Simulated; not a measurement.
Run report: Cu12Si, geometry relaxation (part 1 of 2)

The run: geometry relaxation of Cu12Si (slab, 13 atoms in the cell). Method and program: DFT PBE, scalar-relativistic, plane waves, PAW, PAW set soft_1, no spin polarisation.

The structure derives from an entry of the Crystallography Open Database. The input holds or restrains some coordinates. Forces given for the steps count only the free coordinates. Figures and captions count atoms from 1; the log counts them from 0 in places.

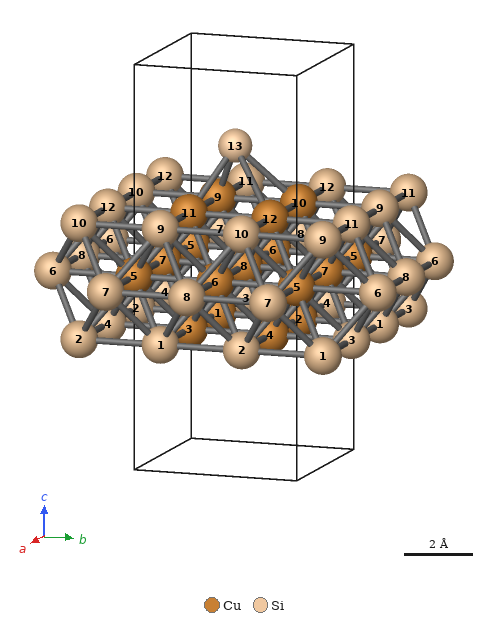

**Figure 1.** The structure as given in the input (ball-and-stick view of the cell of the calculation, with the vacuum cut short, seen slightly off an axis; neighbours outside the cell are drawn fainter; atoms are numbered from 1 in the order of the input). An atom can appear more than once, as a periodic image. Near neighbours in the periodic cell (some may lie outside the picture): Cu has 8 Cu at 2.53 to 2.57 Å; Cu has 12 Cu at 2.53 to 2.57 Å; Cu has 8 Cu at 2.53 to 2.57 Å and 1 Si at 2.16 to 3.01 Å; Si has 4 Cu at 2.16 to 3.01 Å.

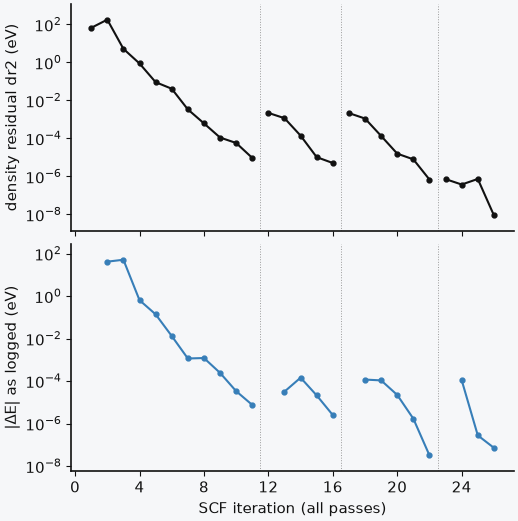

**Figure 2.** Convergence of the self-consistent field: density residual dr2 and size of the energy change against the SCF iteration. The dotted lines part the SCF passes of the relaxation: geometry steps, rejected trials and re-solves on a re-selected basis. The passes take 11, 5, 6 and 4 iterations.

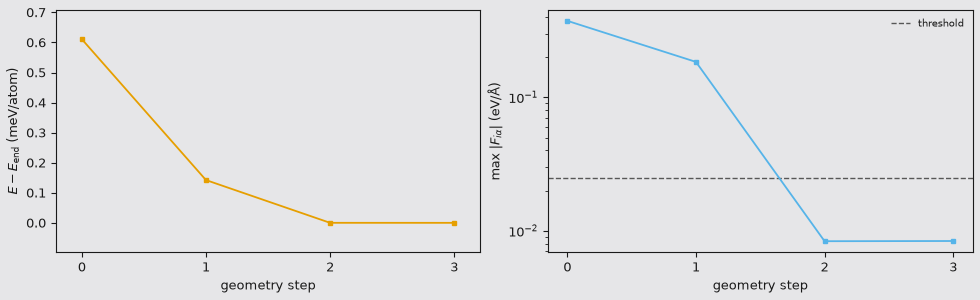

**Figure 3.** Progress of the restrained relaxation, step by step (the first geometry is step 0 here and step 1 in the log).

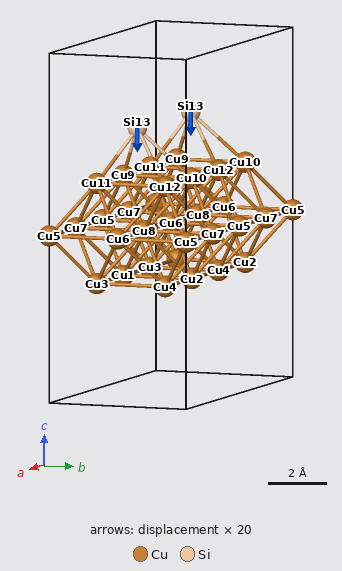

**Figure 4.** The starting structure with the displacements as blue arrows, magnified 20 times (ball-and-stick view of the 2 × 1 repeat of the cell, with the vacuum cut short, seen slightly off an axis). The energy falls by 0.6 meV per atom in 3 geometry steps. Largest force component: 0.37 eV/Å at the start, 0.0084 eV/Å at the end. The atom that moves furthest is Si13 (0.043 Å). Cu stays in place. The cell doesn't change. Among the contacts that change: Cu9–Si13 2.156 → 2.121 Å, Cu10–Si13 2.616 → 2.587 Å, Cu12–Si13 3.007 → 2.982 Å. (Atoms are counted from 1 in the order of the input.)

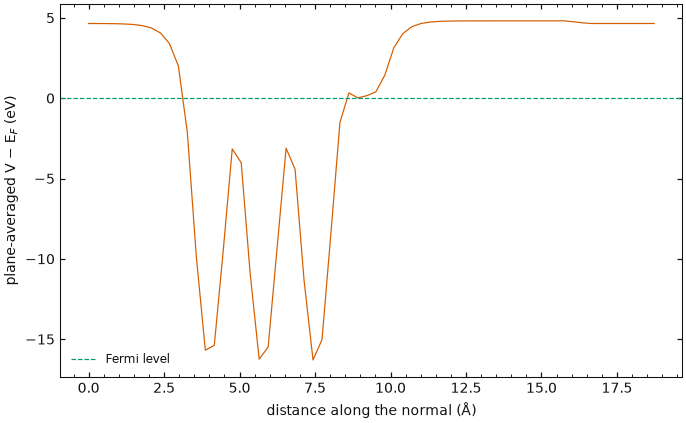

**Figure 5.** Plane average of the electrostatic potential energy of an electron across the cell, from the Fermi level. The vacuum level lies 4.81 eV above the Fermi level on the upper side and 4.65 eV on the lower.

The input and output of the run follow.

### The input
```yaml
crystal:
  lattice:
    - [5.1319544646, 0.0, 0.0]
    - [0.0, 5.1319544646, 0.0]
    - [0.0, 0.0, 19.0279312465]
  atoms:
    - { symbol: Cu, position: [0.25, 0.25, 0.2102172826] }
    - { symbol: Cu, position: [0.25, 0.75, 0.2102172826] }
    - { symbol: Cu, position: [0.75, 0.25, 0.2102172826] }
    - { symbol: Cu, position: [0.75, 0.75, 0.2102172826] }
    - { symbol: Cu, position: [0.0, 0.0, 0.3029241241] }
    - { symbol: Cu, position: [0.0, 0.5, 0.3029241241] }
    - { symbol: Cu, position: [0.5, 0.0, 0.3029241241] }
    - { symbol: Cu, position: [0.5, 0.5, 0.3029241241] }
    - { symbol: Cu, position: [0.25, 0.25, 0.3956253125] }
    - { symbol: Cu, position: [0.25, 0.75, 0.3956253125] }
    - { symbol: Cu, position: [0.75, 0.25, 0.3956253125] }
    - { symbol: Cu, position: [0.75, 0.75, 0.3956253125] }
    - { symbol: Si, position: [0.4166666667, 0.4166666667, 0.4894453155] }
basis:
  ecutwfc: 420
kpoints:
  mp_grid: { grid: [5, 5, 1] }
hamiltonian:
  xc: pbe
  pseudopotentials: { kind: paw, paw: { folder: soft_1 } }
scf:
  occupations: { method: gaussian, width: 0.1 }
output:
  forces: true
  eigenvalues: true
relax:
  adjacent_minimum: "off"
  f_tol: 0.025
  max_steps: 16
  constraints:
    - { sites: [0, 1, 2, 3, 4, 5, 6, 7, 8, 9, 10, 11] }
    - { sites: [12], fix: xy }
efield:
  axis: 3
  dipole_correction: true
  ramp_width: 0.04
```

Run as:
```bash
dft run input.yaml --threads 4 --pin off --max-ram 12288MiB --backend cpu --events-out ev --progress --plain --runs-dir out
```

### The program's output
```
Engine: dft, aarch64-unknown-linux-gnu
Pseudopotentials: kind: paw
Pseudopotential: Cu, paw, valence charge 19, recommended cutoff 420 eV (normal), [file]
Pseudopotential: Si, paw, valence charge 4, recommended cutoff 420 eV (normal), [file]
Functional definition: PBE
  parameter kappa = 0.804
  parameter beta = 0.06672455060314922
  exchange = pbe_x(kappa = kappa, mu = beta*pi^2/3)
  correlation = pbe_c(beta = beta)
Crystal: 13 atoms, lattice volume = 501.138 Å³
Basis set: ecut = 420 eV, 9751 PW (Γ), exchange–correlation on 72×72×256 points (8 copies of the dense FFT grid, shifted against one another)
Bands: 140, of which v1, the nominal top of the filled ones, is band 116 counted from 1 (115 counted from 0)
Symmetry: 2 space group operations
Space group: Cm (ITA 8), of the structure as read, at distance tolerance 7.9e-5 Å
k-points: 9 of 25 (time reversal used)
Non-local potential: Cu, projectors of the file, l = 0: 3, l = 1: 2, l = 2: 3, l = 3: 1
Non-local potential: Si, projectors of the file, l = 0: 2, l = 1: 2, l = 2: 1
PAW form: soft (Blöchl's): semilocal exchange-correlation on the pseudo side does not see the compensation charge
PAW one-centre angular grid: Cu, 590 points (default); XC on 64 Gauss nodes
PAW one-centre angular grid: Si, 110 points (default); XC on 64 Gauss nodes
Initial density: superposition of atomic densities (neutral atoms: chi_scale 0, normalization atom)
Initial wavefunctions: pseudopotential atomic-orbital guess
Functional: x = pbe(κ = 0.804, μ = 0.2195149727645171), c = pbe(β = 0.06672455060314922)
SCF iter   1: F=—  HF=-80142.730838 eV  |F-HF|=—  |Δ(HF+E_count)|=         —  Δρ=1.42e-1  dr2=6.65e1  ethr=3.10e-3  p=-0.000 e·Å  D=-4.92e-5 V/Å  ΔV_dip=0.00 eV  dr2_dipole=1.33e0  V_vac-E_F(+/−)=4.45/4.45 eV  ⟨swp⟩=9.2  Hψ=5972  notcnv=0  defer=49
efield: sawtooth ramp at fractional position 0.8298 (placed from the atoms, in the widest stretch of the axis that holds none; the zero of the levels goes with the place), width 0.0400; the density the first Hamiltonian is built on has a dipole p = -0.000 e·Å; the dipole correction subtracts the counter field D = -4.92e-5 V/Å, which shifts the + side's vacuum level by +0.00 eV against the − side's; the planar-averaged density in the ramp window peaks in size at 5.2e-5 e/Å³
preconditioner: auto → LDOS  [metal: Δε(μ)=0.037 eV  Ē_g=6.780 eV  σ=0.100 eV  W_gap=0.21  n_scr=110 (ndim 8)  ℏωp=19.3 eV  f_vac=0.608  D(μ)=9.68/eV (n_scr^D=66)  β→1.0]
SCF iter   2: F=—  HF=-80184.657150 eV  |F-HF|=—  |Δ(HF+E_count)|=    4.19e1  Δρ=2.35e-1  dr2=1.80e2  ethr=3.10e-3  p=0.091 e·Å  D=3.30e-2 V/Å  ΔV_dip=-0.63 eV  dr2_dipole=5.14e0  V_vac-E_F(+/−)=2.94/3.56 eV  ⟨swp⟩=4.0  Hψ=3881  notcnv=0  defer=145  recentre
SCF iter   3: F=—  HF=-80133.082588 eV  |F-HF|=—  |Δ(HF+E_count)|=    5.16e1  Δρ=3.75e-2  dr2=5.24e0  ethr=3.10e-3  p=0.015 e·Å  D=5.53e-3 V/Å  ΔV_dip=-0.11 eV  dr2_dipole=1.37e-1  V_vac-E_F(+/−)=4.55/4.66 eV  ⟨swp⟩=4.0  Hψ=3237  notcnv=0  defer=155
SCF iter   4: F=—  HF=-80132.437872 eV  |F-HF|=—  |Δ(HF+E_count)|=   6.45e-1  Δρ=1.58e-2  dr2=8.87e-1  ethr=2.26e-3  p=-0.036 e·Å  D=-1.29e-2 V/Å  ΔV_dip=0.25 eV  dr2_dipole=1.81e-2  V_vac-E_F(+/−)=4.75/4.50 eV  ⟨swp⟩=2.1  Hψ=2081  notcnv=0  defer=155
SCF iter   5: F=—  HF=-80132.299002 eV  |F-HF|=—  |Δ(HF+E_count)|=   1.39e-1  Δρ=4.15e-3  dr2=9.23e-2  ethr=3.82e-4  p=-0.024 e·Å  D=-8.70e-3 V/Å  ΔV_dip=0.17 eV  dr2_dipole=6.36e-3  V_vac-E_F(+/−)=4.78/4.61 eV  ⟨swp⟩=2.0  Hψ=2084  notcnv=0  defer=154
SCF iter   6: F=—  HF=-80132.312303 eV  |F-HF|=—  |Δ(HF+E_count)|=   1.33e-2  Δρ=3.32e-3  dr2=4.15e-2  ethr=3.98e-5  p=-0.020 e·Å  D=-7.13e-3 V/Å  ΔV_dip=0.14 eV  dr2_dipole=6.15e-4  V_vac-E_F(+/−)=4.80/4.66 eV  ⟨swp⟩=2.0  Hψ=1729  notcnv=0  defer=154
SCF iter   7: F=—  HF=-80132.311145 eV  |F-HF|=—  |Δ(HF+E_count)|=   1.16e-3  Δρ=7.32e-4  dr2=3.40e-3  ethr=1.79e-5  p=-0.023 e·Å  D=-8.40e-3 V/Å  ΔV_dip=0.16 eV  dr2_dipole=6.02e-4  V_vac-E_F(+/−)=4.81/4.65 eV  ⟨swp⟩=2.0  Hψ=1670  notcnv=0  defer=154
SCF iter   8: F=—  HF=-80132.312369 eV  |F-HF|=—  |Δ(HF+E_count)|=   1.22e-3  Δρ=3.83e-4  dr2=6.25e-4  ethr=1.46e-6  p=-0.021 e·Å  D=-7.74e-3 V/Å  ΔV_dip=0.15 eV  dr2_dipole=1.48e-5  V_vac-E_F(+/−)=4.80/4.65 eV  ⟨swp⟩=2.0  Hψ=1733  notcnv=0  defer=154
SCF iter   9: F=—  HF=-80132.312612 eV  |F-HF|=—  |Δ(HF+E_count)|=   2.44e-4  Δρ=1.66e-4  dr2=1.12e-4  ethr=2.69e-7  p=-0.022 e·Å  D=-7.83e-3 V/Å  ΔV_dip=0.15 eV  dr2_dipole=5.33e-6  V_vac-E_F(+/−)=4.79/4.65 eV  ⟨swp⟩=2.0  Hψ=1754  notcnv=0  defer=154
SCF iter  10: F=—  HF=-80132.312646 eV  |F-HF|=—  |Δ(HF+E_count)|=   3.36e-5  Δρ=1.18e-4  dr2=5.79e-5  ethr=4.83e-8  p=-0.022 e·Å  D=-7.81e-3 V/Å  ΔV_dip=0.15 eV  dr2_dipole=7.39e-7  V_vac-E_F(+/−)=4.79/4.64 eV  ⟨swp⟩=2.0  Hψ=2146  notcnv=0  defer=154
SCF iter  11: F=-80132.312656 eV  HF=-80132.312654 eV  |F-HF|=2.28e-6  |Δ(HF+E_count)|=   7.56e-6  Δρ=3.77e-5  dr2=9.47e-6  ethr=6.73e-9  p=-0.022 e·Å  D=-7.84e-3 V/Å  ΔV_dip=0.15 eV  dr2_dipole=1.11e-6  V_vac-E_F(+/−)=4.79/4.64 eV  ⟨swp⟩=15.8  Hψ=7147  notcnv=0
WARN: efield: at this solve's end the planar-averaged density reaches 5.29e-5 e/Å³ inside the ramp window [0.7773, 0.9224] (bound 1e-5 e/Å³), and -4.96e-5 e/Å³ on another of its planes; by the running means of the window's planes the mean density over a ramp is at most 1.17e-5 e/Å³, which is held to the bound (the quickstart, § The vacuum guard, A window that rings); the window's nearer edge stands 5.48 Å from this solve's nearest atom along the axis. Its work functions, free energy, forces, stress, dipole, levels and responses can be off, and this figure does not tell by how much. A short vacuum, a low `basis.ecutwfc` or `basis.ecutrho_ratio` and negative occupations (`scf.occupations.method`) can put density there. See the manual's quickstart, § The vacuum guard
SCF 1 converged in 11 iterations: F = -80132.312656 eV  dr2 = 9.47e-6
  greatest PAW one-centre occupation: 1.000 electrons in one spin orbital (limit 2), on the Cu atom at site 0 (counted from 0), in its partial waves of l = 0
relax step   1: F+E_penalty+E_count = -80132.31265579 eV  Δ(F+E_penalty+E_count) = +0.000e0 eV  max|allowed force component| = 3.743e-1 eV/Å  Δτ_max = 0.0000 Å  (11 SCF iters, dr2 threshold 1.56e-5 eV, accepted)
Initial density: handed on by an earlier stage of this run
Initial wavefunctions: those handed on with the density
iter 1 solved again at ethr=9.43e-7 eV; its pass at ethr=3.10e-3 eV (dr2=2.19e-3 eV) is discarded
SCF iter   1: F=—  HF=-80132.318882 eV  |F-HF|=—  |Δ(HF+E_count)|=         —  Δρ=3.93e-4  dr2=2.22e-3  ethr=9.43e-7  p=-0.022 e·Å  D=-7.84e-3 V/Å  ΔV_dip=0.15 eV  dr2_dipole=4.65e-4  V_vac-E_F(+/−)=4.80/4.65 eV  ⟨swp⟩=2.0  Hψ=3588  notcnv=0  defer=147
efield: sawtooth ramp at fractional position 0.8298 (handed on by an earlier solve), width 0.0400; the density the first Hamiltonian is built on has a dipole p = -0.022 e·Å; the dipole correction subtracts the counter field D = -7.84e-3 V/Å, which shifts the + side's vacuum level by +0.15 eV against the − side's; the planar-averaged density in the ramp window peaks in size at 5.3e-5 e/Å³
preconditioner: auto → LDOS  [metal: Δε(μ)=0.049 eV  Ē_g=7.576 eV  σ=0.100 eV  W_gap=0.27  n_scr=110 (ndim 8)  ℏωp=19.3 eV  f_vac=0.611  D(μ)=6.45/eV (n_scr^D=28)  β→1.0]
SCF iter   2: F=—  HF=-80132.318914 eV  |F-HF|=—  |Δ(HF+E_count)|=   3.20e-5  Δρ=4.82e-4  dr2=1.17e-3  ethr=9.43e-7  p=-0.024 e·Å  D=-8.60e-3 V/Å  ΔV_dip=0.16 eV  dr2_dipole=1.28e-4  V_vac-E_F(+/−)=4.81/4.64 eV  ⟨swp⟩=2.0  Hψ=2043  notcnv=0  defer=147
SCF iter   3: F=—  HF=-80132.318768 eV  |F-HF|=—  |Δ(HF+E_count)|=   1.45e-4  Δρ=2.16e-4  dr2=1.41e-4  ethr=5.04e-7  p=-0.023 e·Å  D=-8.31e-3 V/Å  ΔV_dip=0.16 eV  dr2_dipole=3.10e-9  V_vac-E_F(+/−)=4.80/4.65 eV  ⟨swp⟩=2.0  Hψ=2150  notcnv=0  defer=147
SCF iter   4: F=—  HF=-80132.318747 eV  |F-HF|=—  |Δ(HF+E_count)|=   2.12e-5  Δρ=4.05e-5  dr2=1.04e-5  ethr=6.06e-8  p=-0.023 e·Å  D=-8.27e-3 V/Å  ΔV_dip=0.16 eV  dr2_dipole=4.97e-7  V_vac-E_F(+/−)=4.80/4.65 eV  ⟨swp⟩=2.2  Hψ=2153  notcnv=0  defer=147
SCF iter   5: F=-80132.318746 eV  HF=-80132.318750 eV  |F-HF|=4.09e-6  |Δ(HF+E_count)|=   2.52e-6  Δρ=3.64e-5  dr2=5.11e-6  ethr=3.77e-9  p=-0.023 e·Å  D=-8.26e-3 V/Å  ΔV_dip=0.16 eV  dr2_dipole=2.16e-7  V_vac-E_F(+/−)=4.80/4.65 eV  ⟨swp⟩=13.0  Hψ=5864  notcnv=0
WARN: efield: at this solve's end the planar-averaged density reaches 5.29e-5 e/Å³ inside the ramp window [0.7773, 0.9224] (bound 1e-5 e/Å³), and -4.96e-5 e/Å³ on another of its planes; by the running means of the window's planes the mean density over a ramp is at most 1.17e-5 e/Å³, which is held to the bound (the quickstart, § The vacuum guard, A window that rings); the window's nearer edge stands 5.48 Å from this solve's nearest atom along the axis. Its work functions, free energy, forces, stress, dipole, levels and responses can be off, and this figure does not tell by how much. A short vacuum, a low `basis.ecutwfc` or `basis.ecutrho_ratio` and negative occupations (`scf.occupations.method`) can put density there. See the manual's quickstart, § The vacuum guard
SCF 2 converged in 5 iterations: F = -80132.318746 eV  dr2 = 5.11e-6
relax step   2: F+E_penalty+E_count = -80132.31874576 eV  Δ(F+E_penalty+E_count) = -6.090e-3 eV  max|allowed force component| = 1.843e-1 eV/Å  Δτ_max = 0.0217 Å  (5 SCF iters, dr2 threshold 8.76e-6 eV, accepted)
SCF iter   1: F=—  HF=-80132.320842 eV  |F-HF|=—  |Δ(HF+E_count)|=         —  Δρ=3.82e-4  dr2=2.17e-3  ethr=8.78e-6  p=-0.023 e·Å  D=-8.26e-3 V/Å  ΔV_dip=0.16 eV  dr2_dipole=4.72e-4  V_vac-E_F(+/−)=4.81/4.65 eV  ⟨swp⟩=2.1  Hψ=2515  notcnv=0  defer=146
efield: sawtooth ramp at fractional position 0.8298 (handed on by an earlier solve), width 0.0400; the density the first Hamiltonian is built on has a dipole p = -0.023 e·Å; the dipole correction subtracts the counter field D = -8.26e-3 V/Å, which shifts the + side's vacuum level by +0.16 eV against the − side's; the planar-averaged density in the ramp window peaks in size at 5.3e-5 e/Å³
preconditioner: auto → LDOS  [metal: Δε(μ)=0.051 eV  Ē_g=7.588 eV  σ=0.100 eV  W_gap=0.28  n_scr=110 (ndim 8)  ℏωp=19.3 eV  f_vac=0.612  D(μ)=6.55/eV (n_scr^D=28)  β→1.0]
SCF iter   2: F=—  HF=-80132.320723 eV  |F-HF|=—  |Δ(HF+E_count)|=   1.18e-4  Δρ=4.97e-4  dr2=1.12e-3  ethr=9.37e-7  p=-0.025 e·Å  D=-8.89e-3 V/Å  ΔV_dip=0.17 eV  dr2_dipole=9.18e-5  V_vac-E_F(+/−)=4.82/4.65 eV  ⟨swp⟩=2.0  Hψ=2390  notcnv=0  defer=146
SCF iter   3: F=—  HF=-80132.320615 eV  |F-HF|=—  |Δ(HF+E_count)|=   1.08e-4  Δρ=2.16e-4  dr2=1.36e-4  ethr=4.82e-7  p=-0.024 e·Å  D=-8.66e-3 V/Å  ΔV_dip=0.16 eV  dr2_dipole=1.21e-7  V_vac-E_F(+/−)=4.81/4.65 eV  ⟨swp⟩=2.0  Hψ=2150  notcnv=0  defer=146
SCF iter   4: F=—  HF=-80132.320593 eV  |F-HF|=—  |Δ(HF+E_count)|=   2.23e-5  Δρ=5.82e-5  dr2=1.59e-5  ethr=5.85e-8  p=-0.024 e·Å  D=-8.63e-3 V/Å  ΔV_dip=0.16 eV  dr2_dipole=8.24e-7  V_vac-E_F(+/−)=4.81/4.65 eV  ⟨swp⟩=3.0  Hψ=2256  notcnv=0  defer=146
SCF iter   5: F=—  HF=-80132.320595 eV  |F-HF|=—  |Δ(HF+E_count)|=   1.70e-6  Δρ=4.34e-5  dr2=7.98e-6  ethr=6.86e-9  p=-0.024 e·Å  D=-8.61e-3 V/Å  ΔV_dip=0.16 eV  dr2_dipole=5.02e-7  V_vac-E_F(+/−)=4.81/4.65 eV  ⟨swp⟩=3.4  Hψ=2391  notcnv=0  defer=146
SCF iter   6: F=-80132.320595 eV  HF=-80132.320595 eV  |F-HF|=5.05e-7  |Δ(HF+E_count)|=   3.20e-8  Δρ=1.05e-5  dr2=6.89e-7  ethr=9.15e-10  p=-0.024 e·Å  D=-8.61e-3 V/Å  ΔV_dip=0.16 eV  dr2_dipole=2.94e-8  V_vac-E_F(+/−)=4.81/4.65 eV  ⟨swp⟩=10.9  Hψ=6036  notcnv=0
WARN: efield: at this solve's end the planar-averaged density reaches 5.29e-5 e/Å³ inside the ramp window [0.7773, 0.9224] (bound 1e-5 e/Å³), and -4.96e-5 e/Å³ on another of its planes; by the running means of the window's planes the mean density over a ramp is at most 1.17e-5 e/Å³, which is held to the bound (the quickstart, § The vacuum guard, A window that rings); the window's nearer edge stands 5.48 Å from this solve's nearest atom along the axis. Its work functions, free energy, forces, stress, dipole, levels and responses can be off, and this figure does not tell by how much. A short vacuum, a low `basis.ecutwfc` or `basis.ecutrho_ratio` and negative occupations (`scf.occupations.method`) can put density there. See the manual's quickstart, § The vacuum guard
SCF 3 converged in 6 iterations: F = -80132.320595 eV  dr2 = 6.89e-7
relax step   3: F+E_penalty+E_count = -80132.32059517 eV  Δ(F+E_penalty+E_count) = -1.849e-3 eV  max|allowed force component| = 8.359e-3 eV/Å  Δτ_max = 0.0208 Å  (6 SCF iters, dr2 threshold 2.12e-6 eV, accepted)
iter 1 solved again at ethr=3.13e-10 eV; its pass at ethr=3.10e-3 eV (dr2=7.27e-7 eV) is discarded
```

A run of the PBE relaxation behind this (13 atoms in its input) took 85 s (wall time) on 4 threads of Arm Neoverse V2, with a peak memory of 1.7 GiB. The host was shared with other jobs. The program was a development build.
